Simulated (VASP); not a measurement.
# Bands of CaF₂ along high-symmetry lines, by element

CaF₂ in the cubic space group Fm3̄m, a = 5.451 Å. Computed with HSE06 in VASP (a plane-wave cutoff of 460 eV and 5 × 5 × 5 k-points). The size of the dots shows how much of each state lies on each element, as shares of the weight projected on atoms.

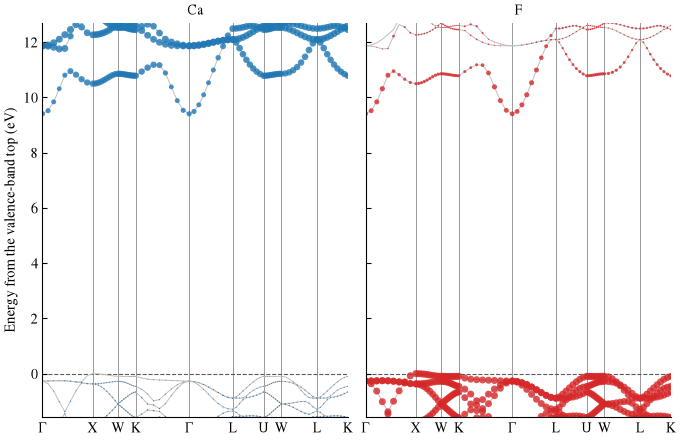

At the valence-band top, at X, nearly all of the weight lies on F. At the conduction-band bottom, at Γ, 54 % of the weight lies on Ca and 46 % on F. On the lines shown, the highest filled state is at X, the lowest empty one at Γ. The gap between them is 9.41 eV and indirect; the smallest vertical gap is 9.68 eV, at Γ.

Run time: 20 min on 4 MPI ranks of AMD EPYC 7R13 (Zen 3), shared host (VASP, SCF and bands, HSE06, CaF2, 3 atoms, k-mesh 5×5×5, cutoff 460 eV).
